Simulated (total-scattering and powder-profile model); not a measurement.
# Thermal motion in the pair distribution function of Sr₂CoCl₂O₂

Sr₂CoCl₂O₂ in the tetragonal space group I4/mmm; a = 4.040 Å and c = 15.251 Å (computed by DFT). G(r) was computed for neutrons from the same positions with three strengths of thermal motion, and cut at Q = 40 Å⁻¹.

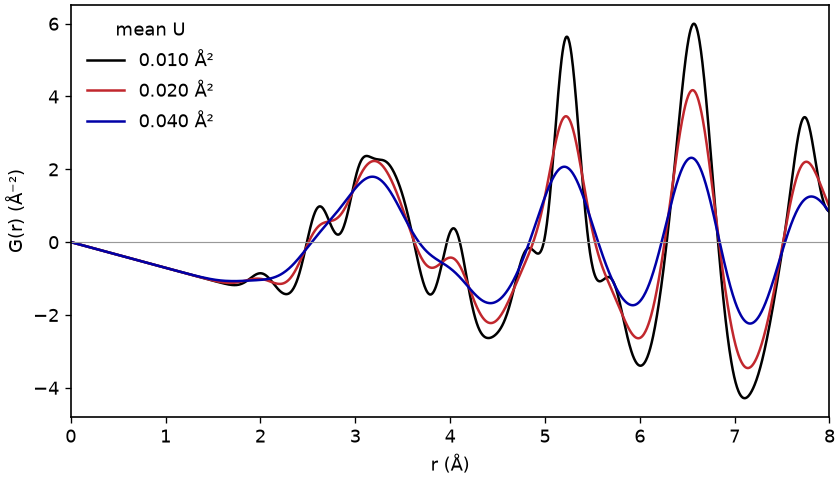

The highest peak shown, at 6.57 Å, sinks from 6.0 to 2.3 Å⁻² as the mean square displacement of the atoms (along one direction) goes from 0.010 to 0.040 Å². A pair's distance spreads by the displacements of both atoms, so its peak has the variance Uᵢ + Uⱼ; the number of pairs, and with it the area, stays. The model lets near neighbours move partly together, which keeps the first peaks sharper than the far ones. The run says nothing on whether this crystal structure is the stable one.
